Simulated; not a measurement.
# Run report: Ru, single-point calculation

System: Ru (P6₃/mmc, 8 atoms in the cell).
Method: DFT PBEsol, scalar-relativistic, plane waves, PAW, no spin polarisation.

The structure derives from an entry of the Crystallography Open Database. It belongs to a series of runs on one base structure; here: the relaxed cell repeated 4 times. Figures and captions count atoms from 1; the log counts them from 0 in places.

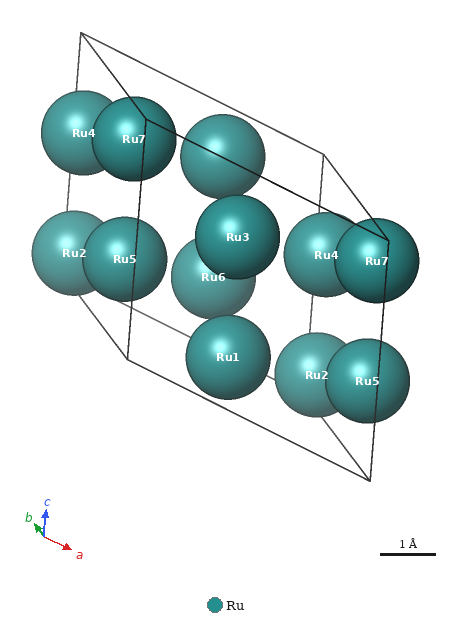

Figure 1. The input geometry (spheres-only view of the cell of the calculation, seen slightly off an axis; atoms are numbered from 1 in the order of the input). An atom can appear more than once, as a periodic image.

The input
```yaml
crystal:
  lattice:
    - [1.3447619996, -2.3291961074, 4.2519209527]
    - [1.3447619996, -2.3291961074, -4.2519209527]
    - [2.6895239993, 4.6583922149, 0.0]
  atoms:
    - { symbol: Ru, position: [0.4583333333, 0.2083333333, 0.1666666667] }
    - { symbol: Ru, position: [0.9583333333, 0.7083333333, 0.1666666667] }
    - { symbol: Ru, position: [0.4583333333, 0.2083333333, 0.6666666667] }
    - { symbol: Ru, position: [0.9583333333, 0.7083333333, 0.6666666667] }
    - { symbol: Ru, position: [0.0416666667, 0.2916666667, 0.3333333333] }
    - { symbol: Ru, position: [0.5416666667, 0.7916666667, 0.3333333333] }
    - { symbol: Ru, position: [0.0416666667, 0.2916666667, 0.8333333333] }
    - { symbol: Ru, position: [0.5416666667, 0.7916666667, 0.8333333333] }
basis:
  ecutwfc: 420
kpoints:
  mp_grid: { grid: [14, 14, 14] }
hamiltonian:
  xc: pbesol
scf:
  occupations: { method: gaussian, width: 0.15 }
output:
  forces: true
  stress: true
  eigenvalues: true
```

Run on 1 thread of Arm Neoverse V1, 24 GiB of memory available, shared host.

Launched with:
```bash
dft run input.yaml --threads 1 --pin off --max-ram 2560MiB --backend cpu --events-out ev --progress --plain --runs-dir out
```

The program's output
```
Engine: dft, aarch64-unknown-linux-gnu
Pseudopotentials: kind: paw
Pseudopotential: Ru, paw, valence charge 16, recommended cutoff 420 eV (normal), Ru.paw
Functional definition: PBEsol
  exchange = pbesol_x
  correlation = pbesol_c
Crystal: 8 atoms, lattice volume = 106.543 Å³
Basis set: ecut = 420 eV, 2069 PW (Γ), exchange–correlation on 72×72×72 points (8 copies of the dense FFT grid, shifted against one another)
Bands: 77, of which v1, the nominal top of the filled ones, is band 64 counted from 1 (63 counted from 0)
Symmetry: 32 space group operations
Space group: P63/mmc (ITA 194), of the structure as read, at distance tolerance 4.7e-5 Å
k-points: 428 of 2744
Non-local potential: Ru, projectors of the file, l = 0: 3, l = 1: 2, l = 2: 2, l = 3: 1
PAW form: soft (Blöchl's): semilocal exchange-correlation on the pseudo side does not see the compensation charge
PAW frozen core: Ru, regenerated for the run's functional, and the local potential with it (the file was generated under x = pbe(κ = 0.804, μ = 0.2195149727645171), c = pbe(β = 0.06672455060314922))
PAW one-centre angular grid: Ru, 590 points (default); XC on 64 Gauss nodes
Initial density: superposition of atomic densities (neutral atoms: chi_scale 0, normalization atom), corrected by the library's trained network
Initial wavefunctions: pseudopotential atomic-orbital guess
Functional: x = pbesol(κ = 0.804, μ = 0.12345679012345678), c = pbesol(β = 0.046)
SCF iter   1: F=—  HF=-46532.085377 eV  |F-HF|=—  |Δ(HF+E_count)|=         —  Δρ=1.09e-2  dr2=7.91e-2  ethr=1.77e-3  ⟨swp⟩=5.0  Hψ=104192  notcnv=0
preconditioner: auto → Kerker (q_TF=auto, 2.813 Å⁻¹)  [metal: Δε(μ)=0.003 eV  Ē_g=5.082 eV  σ=0.150 eV  W_gap=0.01  n_scr=44 (ndim 8)  ℏωp=28.8 eV  f_vac=0.000  D(μ)=6.37/eV (n_scr^D=70)]
SCF iter   2: F=—  HF=-46532.072368 eV  |F-HF|=—  |Δ(HF+E_count)|=   1.30e-2  Δρ=5.28e-3  dr2=1.59e-2  ethr=6.18e-5  ⟨swp⟩=2.6  Hψ=62685  notcnv=0
SCF iter   3: F=—  HF=-46532.069853 eV  |F-HF|=—  |Δ(HF+E_count)|=   2.51e-3  Δρ=8.63e-4  dr2=2.46e-4  ethr=1.24e-5  ⟨swp⟩=2.0  Hψ=49175  notcnv=0
SCF iter   4: F=—  HF=-46532.069976 eV  |F-HF|=—  |Δ(HF+E_count)|=   1.23e-4  Δρ=7.25e-5  dr2=3.43e-6  ethr=1.92e-7  ⟨swp⟩=2.4  Hψ=56549  notcnv=0
SCF iter   5: F=—  HF=-46532.069954 eV  |F-HF|=—  |Δ(HF+E_count)|=   2.14e-5  Δρ=2.83e-5  dr2=8.01e-7  ethr=2.68e-9  ⟨swp⟩=2.0  Hψ=59113  notcnv=0
SCF iter   6: F=-46532.069954 eV  HF=-46532.069954 eV  |F-HF|=5.78e-9  |Δ(HF+E_count)|=   2.10e-7  Δρ=5.86e-6  dr2=2.63e-8  ethr=7.81e-11  ⟨swp⟩=6.3  Hψ=131258  notcnv=0
SCF 1 converged in 6 iterations: F = -46532.069954 eV  dr2 = 2.63e-8
  greatest PAW one-centre occupation: 0.998 electrons in one spin orbital (limit 2), on the Ru atom at site 7 (counted from 0), in its partial waves of l = 0
```

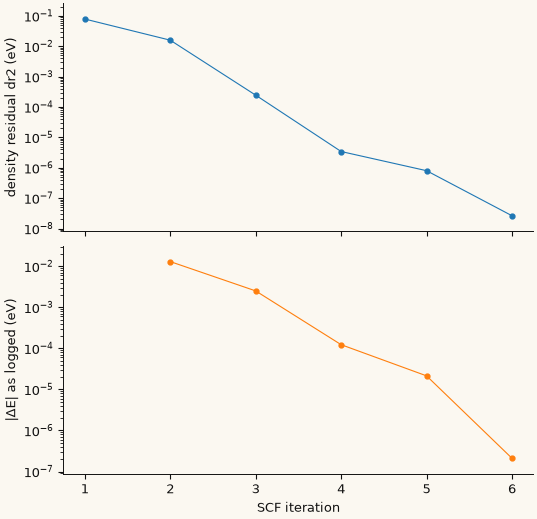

Figure 2. Convergence of the self-consistent field: density residual dr2 and size of the energy change against the SCF iteration. The residual falls at every step.

```
SCF converged after 6 iterations
Free energy (F): -46532.069954 eV
Harris-Foulkes:  -46532.069954 eV  (|F-HF|=5.78e-9)
Internal energy: -46531.997739 eV  (E = F + TS)
E sigma→0 (E₀):  -46532.033846 eV
Entropy (-TS):   -0.072216 eV (-9.027 meV/atom)
Fermi energy:    23.942275 eV
--- Per-component energies (eV) ---
  E_band       = -376.506033
  E_kinetic    = 4117.996662
  E_local      = -9903.887666  (includes V_loc(G=0)·N_el)
  E_nonlocal   = 2757.273213
  E_hartree    = 3172.015527
  E_xc         = -1518.690892
  E_vxc        = -1913.314687  (∫ρ·V_xc dr)
  E_paw        = -27195.103905  (= ΣΔE_a)
  E_vpaw       = -1778.596791  (= ΣTr[D̂ρ^β])
  E_aug_tail   = -0.001756  (compensation charges beyond the density's cutoff)
  E_ewald      = -17963.625289
  E_core_change = 2.026368  (= ΣΔE_core)
  E_smearing   = -0.072216  (= −TS)
  E_closure    = -0.000000  (closes the sum)
  Σ components = -46532.069954   (vs F -46532.069954, Δ=0.00e0)
--- Forces (eV/Å), atoms counted from 1 ---
  atom   1  Ru     0.00013111     0.00007569     0.00000000
  atom   2  Ru     0.00013111     0.00007569    -0.00000000
  atom   3  Ru     0.00013111     0.00007569    -0.00000000
  atom   4  Ru     0.00013111     0.00007569     0.00000000
  atom   5  Ru    -0.00013111    -0.00007569     0.00000000
  atom   6  Ru    -0.00013111    -0.00007569     0.00000000
  atom   7  Ru    -0.00013111    -0.00007569    -0.00000000
  atom   8  Ru    -0.00013111    -0.00007569     0.00000000
  max |Σ_I F_I| component: 1.08e-18 eV/Å
--- Stress (GPa, compression-positive) ---
        0.308368       0.008053       0.000000
        0.008053       0.299069       0.000000
        0.000000       0.000000      -0.393784
  P = ⅓ Tr σ = 0.0712 GPa (0.712 kbar)
--- Band table (eV; the first three rows and the last of 428) ---
  k-point 0: bands = ["-49.1708", "-48.9802", "-48.9461", "-48.9434", "-48.9434", "-48.9434", "-48.9434", "-48.9066", "-19.7192", "-19.6096", "-19.6096", "-19.6096", "-19.6096", "-19.5193", "-19.3124", "-19.2007", "-18.9655", "-18.8151", "-18.8151", "-18.8151", "-18.8151", "-18.8019", "-18.7983", "-18.7983", "-18.7983", "-18.7983", "-18.7174", "-18.7173", "-18.6614", "-18.5347", "-18.5345", "-18.4877", "15.7633", "17.5403", "17.5846", "17.6908", "17.6908", "17.6908", "17.6908", "18.2538", "18.4022", "19.2597", "19.2597", "19.2597", "19.2597", "20.8139", "21.2478", "21.2478", "21.4427", "21.8017", "21.9584", "21.9584", "22.0697", "22.3702", "22.4967", "22.4968", "22.8404", "22.8404", "22.8404", "22.8404", "24.3791", "24.3791", "24.3791", "24.3791", "25.1659", "25.1660", "25.2051", "25.4177", "25.6827", "25.6827", "25.6828", "25.6828", "25.8530", "25.9396", "27.3796", "27.3796", "27.3796"]
  k-point 1: bands = ["-49.1688", "-48.9836", "-48.9453", "-48.9434", "-48.9434", "-48.9434", "-48.9434", "-48.9062", "-19.7145", "-19.6045", "-19.6045", "-19.6045", "-19.6045", "-19.5093", "-19.3032", "-19.2125", "-18.9626", "-18.8406", "-18.8406", "-18.8406", "-18.8406", "-18.7927", "-18.7783", "-18.7783", "-18.7783", "-18.7783", "-18.7273", "-18.7208", "-18.6597", "-18.5450", "-18.5360", "-18.4899", "15.8119", "17.5782", "17.6066", "17.7258", "17.7258", "17.7258", "17.7258", "18.2912", "18.4068", "19.2854", "19.2854", "19.2854", "19.2854", "20.8297", "21.1145", "21.2876", "21.5637", "21.8141", "21.9354", "21.9925", "21.9951", "22.3411", "22.4507", "22.4654", "22.7609", "22.7609", "22.7609", "22.7609", "24.3119", "24.3119", "24.3119", "24.3119", "24.4291", "25.1860", "25.3488", "25.6141", "25.6141", "25.6141", "25.6141", "25.7765", "25.9351", "26.0049", "27.5280", "27.5280", "27.5280"]
  k-point 2: bands = ["-49.1627", "-48.9930", "-48.9434", "-48.9434", "-48.9434", "-48.9434", "-48.9429", "-48.9053", "-19.7005", "-19.5898", "-19.5898", "-19.5898", "-19.5898", "-19.4799", "-19.2762", "-19.2446", "-18.9540", "-18.8777", "-18.8777", "-18.8777", "-18.8777", "-18.7683", "-18.7571", "-18.7571", "-18.7571", "-18.7571", "-18.7571", "-18.7309", "-18.6546", "-18.5758", "-18.5400", "-18.4964", "15.9558", "17.6707", "17.6882", "17.8276", "17.8276", "17.8276", "17.8276", "18.4028", "18.4167", "19.3618", "19.3618", "19.3618", "19.3618", "20.8769", "20.8999", "21.4061", "21.7396", "21.7773", "21.8510", "21.8788", "22.1043", "22.2505", "22.2967", "22.3761", "22.5460", "22.5460", "22.5460", "22.5460", "23.7720", "24.0800", "24.0800", "24.0800", "24.0800", "25.1477", "25.2419", "25.5271", "25.5271", "25.5271", "25.5271", "25.5610", "25.9216", "26.7776", "26.8676", "27.8668", "27.8668"]
  k-point 427: bands = ["-49.0017", "-49.0017", "-49.0017", "-49.0017", "-48.9809", "-48.9809", "-48.9060", "-48.9060", "-19.3501", "-19.3501", "-19.2952", "-19.2952", "-19.2952", "-19.2952", "-19.2613", "-19.2613", "-19.2051", "-19.2051", "-19.0233", "-19.0233", "-18.8405", "-18.8405", "-18.7974", "-18.7974", "-18.7885", "-18.7885", "-18.7885", "-18.7885", "-18.7216", "-18.7216", "-18.7216", "-18.7216", "18.4612", "18.4612", "18.5368", "18.5368", "18.5368", "18.5368", "19.0283", "19.0283", "19.2775", "19.2775", "19.8399", "19.8399", "19.8399", "19.8399", "19.9629", "19.9629", "20.6761", "20.6761", "21.5320", "21.5320", "21.5320", "21.5320", "21.7257", "21.7257", "22.2652", "22.2652", "22.2935", "22.2935", "22.2935", "22.2935", "24.0269", "24.0269", "24.4899", "24.4899", "24.4899", "24.4899", "25.5050", "25.5050", "25.5520", "25.5520", "25.7084", "25.7084", "25.7084", "25.7084", "27.8229"]
```

Summary

| quantity | value |
| --- | --- |
| outcome | converged |
| space group (tolerance 0.01 Å) | P6₃/mmc (194) |
| electrons treated | 128 |
| free energy | −46532.0700 eV |
| Fermi energy | 23.942 eV |
| gap on the k-point mesh | none (metallic) |
| pressure | 0.07 GPa |
| largest force (length of the vector) | under 0.001 eV/Å |
| wall time | 3.1 min |
| peak memory | 2.1 GiB |
